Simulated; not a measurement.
Run report: Si, single-point calculation

Si (2 atoms in the cell), computed with DFT PBEsol, scalar-relativistic, plane waves, PAW, no spin polarisation.

The structure derives from a Materials Project entry. Figures and captions count atoms from 1; the log counts them from 0 in places.

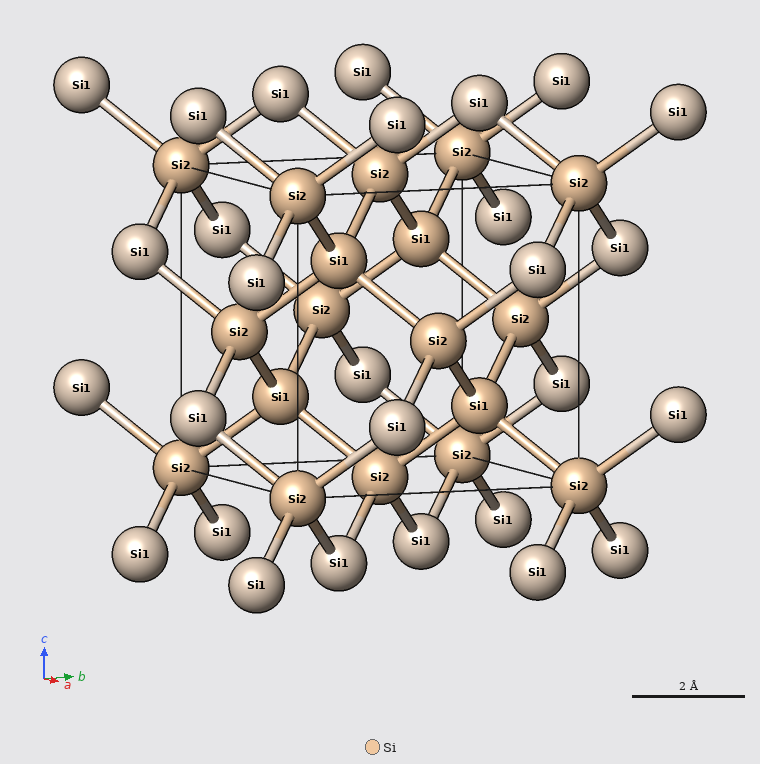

**Figure 1.** The structure (ball-and-stick view of the cell 4 times as large as that of the calculation, set on its symmetry axes, seen slightly off an axis; neighbours outside the cell are drawn fainter; atoms are numbered from 1 in the order of the input). An atom can appear more than once, as a periodic image.

## Input file
```yaml
crystal:
  lattice:
    - [0.0, 2.7218511865, 2.7218511865]
    - [2.7218511865, 0.0, 2.7218511865]
    - [2.7218511865, 2.7218511865, 0.0]
  atoms:
    - { symbol: Si, position: [0.25, 0.25, 0.25] }
    - { symbol: Si, position: [0.0, 0.0, 0.0] }
basis:
  ecutwfc: 420
kpoints:
  mp_grid: { grid: [6, 6, 6] }
hamiltonian:
  xc: pbesol
scf:
  occupations: { method: gaussian, width: 0.1 }
output:
  forces: true
  stress: true
  eigenvalues: true
```

Launch command:
```bash
dft run input.yaml --threads 8 --pin off --max-ram 16384MiB --backend cpu --events-out ev --progress --plain --runs-dir out
```

## Output
```
Engine: dft, aarch64-unknown-linux-gnu
Pseudopotentials: kind: paw
Pseudopotential: Si, paw, valence charge 4, recommended cutoff 420 eV (normal), Si.paw
Functional definition: PBEsol
  exchange = pbesol_x
  correlation = pbesol_c
Crystal: 2 atoms, lattice volume = 40.330 Å³
Basis set: ecut = 420 eV, 749 PW (Γ), exchange–correlation on 54×54×54 points (8 copies of the dense FFT grid, shifted against one another)
Bands: 8, of which v1, the nominal top of the filled ones, is band 4 counted from 1 (3 counted from 0)
Symmetry: 48 space group operations
Space group: Fd-3m (ITA 227), of the structure as read, at distance tolerance 3.4e-5 Å
k-points: 16 of 216
Non-local potential: Si, projectors of the file, l = 0: 2, l = 1: 2, l = 2: 2
PAW form: soft (Blöchl's): semilocal exchange-correlation on the pseudo side does not see the compensation charge
PAW frozen core: Si, regenerated for the run's functional, and the local potential with it (the file was generated under x = pbe(κ = 0.804, μ = 0.2195149727645171), c = pbe(β = 0.06672455060314922))
PAW one-centre angular grid: Si, 110 points (default); XC on 64 Gauss nodes
Initial density: superposition of atomic densities (neutral atoms: chi_scale 0, normalization atom), corrected by the library's trained network
Initial wavefunctions: pseudopotential atomic-orbital guess
Functional: x = pbesol(κ = 0.804, μ = 0.12345679012345678), c = pbesol(β = 0.046)
SCF iter   1: F=—  HF=-1242.959347 eV  |F-HF|=—  |Δ(HF+E_count)|=         —  Δρ=2.47e-3  dr2=2.72e-3  ethr=1.77e-3  ⟨swp⟩=5.7  Hψ=1086  notcnv=0
preconditioner: auto → none  [insulator: Δε(μ)=0.585 eV  Ē_g=9.390 eV  σ=0.100 eV  W_gap=1.00  n_scr=8 (ndim 8)  ℏωp=16.5 eV  f_vac=0.000  D(μ)=0.00/eV (n_scr^D=0)  ε∞_Penn≈4.1]
SCF iter   2: F=—  HF=-1242.959082 eV  |F-HF|=—  |Δ(HF+E_count)|=   2.66e-4  Δρ=9.64e-4  dr2=3.38e-4  ethr=3.40e-5  ⟨swp⟩=1.8  Hψ=293  notcnv=0
SCF iter   3: F=—  HF=-1242.959074 eV  |F-HF|=—  |Δ(HF+E_count)|=   7.71e-6  Δρ=1.54e-4  dr2=5.58e-6  ethr=4.23e-6  ⟨swp⟩=2.0  Hψ=192  notcnv=0
SCF iter   4: F=—  HF=-1242.959083 eV  |F-HF|=—  |Δ(HF+E_count)|=   9.31e-6  Δρ=1.35e-5  dr2=5.47e-8  ethr=6.98e-8  ⟨swp⟩=2.0  Hψ=184  notcnv=0
iter 5 did not close the SCF: its close was put off for the readings that it lacked (scf_convergence_deferred on its scf_iter line)
SCF iter   5: F=-1242.959083 eV  HF=-1242.959083 eV  |F-HF|=5.29e-10  |Δ(HF+E_count)|=   6.48e-9  Δρ=3.02e-6  dr2=1.97e-9  ethr=6.84e-10  ⟨swp⟩=2.0  Hψ=184  notcnv=0
SCF iter   6: F=-1242.959083 eV  HF=-1242.959083 eV  |F-HF|=5.46e-12  |Δ(HF+E_count)|=  6.23e-10  Δρ=2.52e-7  dr2=1.66e-11  ethr=2.46e-11  ⟨swp⟩=1.5  Hψ=387  notcnv=0
SCF 1 converged in 6 iterations: F = -1242.959083 eV  dr2 = 1.66e-11
  greatest PAW one-centre occupation: 0.635 electrons in one spin orbital (limit 2), on the Si atom at site 1 (counted from 0), in its partial waves of l = 0
```

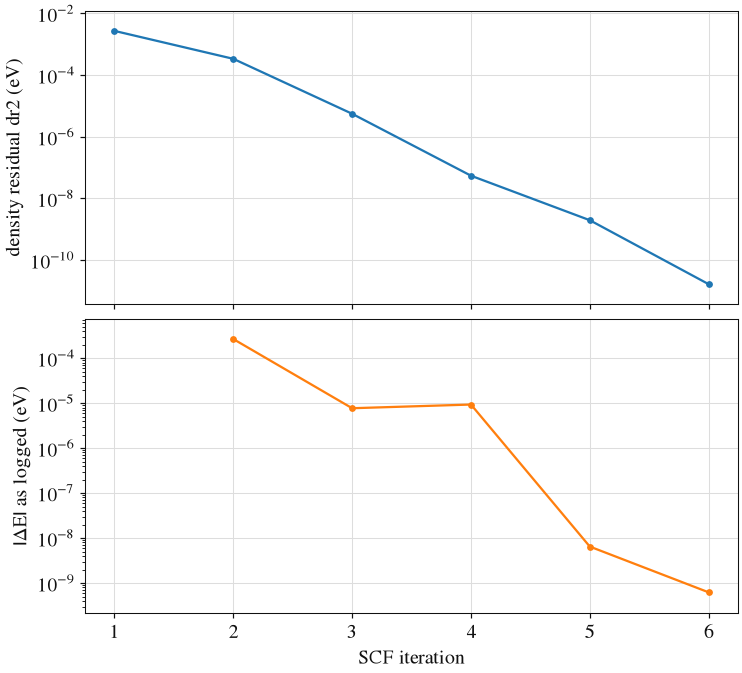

**Figure 2.** Convergence of the self-consistent field: density residual dr2 and size of the energy change against the SCF iteration. The residual falls at every step.

```
SCF converged after 6 iterations
Free energy (F): -1242.959083 eV
Harris-Foulkes:  -1242.959083 eV  (|F-HF|=5.46e-12)
Internal energy: -1242.959083 eV  (E = F + TS)
E sigma→0 (E₀):  -1242.959083 eV
Entropy (-TS):   -0.000000 eV (-0.000 meV/atom)
Fermi energy:    6.410416 eV
--- Per-component energies (eV) ---
  E_band       = 8.416958
  E_kinetic    = 80.447053
  E_local      = -55.126630  (includes V_loc(G=0)·N_el)
  E_nonlocal   = 52.006140
  E_hartree    = 14.777374
  E_xc         = -109.246257
  E_vxc        = -93.522642  (∫ρ·V_xc dr)
  E_paw        = -997.893936  (= ΣΔE_a)
  E_vpaw       = -4.941741  (= ΣTr[D̂ρ^β])
  E_aug_tail   = 0.000012  (compensation charges beyond the density's cutoff)
  E_ewald      = -227.985960
  E_core_change = 0.063121  (= ΣΔE_core)
  E_smearing   = -0.000000  (= −TS)
  E_closure    = -0.000000  (closes the sum)
  Σ components = -1242.959083   (vs F -1242.959083, Δ=0.00e0)
--- Forces (eV/Å), atoms counted from 1 ---
  atom   1  Si     0.00000000    -0.00000000    -0.00000000
  atom   2  Si    -0.00000000     0.00000000    -0.00000000
  max |Σ_I F_I| component: 3.70e-17 eV/Å
--- Stress (GPa, compression-positive) ---
       -0.441905       0.000000      -0.000000
        0.000000      -0.441905      -0.000000
        0.000000      -0.000000      -0.441905
  P = ⅓ Tr σ = -0.4419 GPa (-4.419 kbar)
--- Band table (eV; the first three rows and the last of 16) ---
  k-point 0: bands = ["-5.8255", "6.1153", "6.1153", "6.1153", "8.6284", "8.6284", "8.6284", "9.3443"]
  k-point 1: bands = ["-5.4652", "3.7210", "5.6631", "5.6631", "8.3780", "9.2754", "9.2754", "11.4485"]
  k-point 2: bands = ["-4.4512", "0.7706", "5.1146", "5.1146", "7.7781", "9.5624", "9.5624", "13.7930"]
  k-point 15: bands = ["-1.5700", "-1.5700", "2.4497", "2.4497", "8.7713", "8.7713", "12.7849", "12.7849"]
```

## Results in brief

- outcome: converged
- space group (tolerance 0.01 Å): Fd-3m (227)
- electrons treated: 8
- free energy: −1242.9591 eV
- Fermi energy: 6.410 eV
- gap on the k-point mesh: 0.60 eV
- pressure: −0.44 GPa
- largest force (length of the vector): under 0.001 eV/Å
- hardware: 8 threads of Arm Neoverse V1, 24 GiB of memory available, shared host
- peak memory: 0.27 GiB

The PBEsol single point behind this (2 atoms in its input) took 0.27 s of wall time on 8 threads of Arm Neoverse V1. The machine was shared, and the program was a development build.
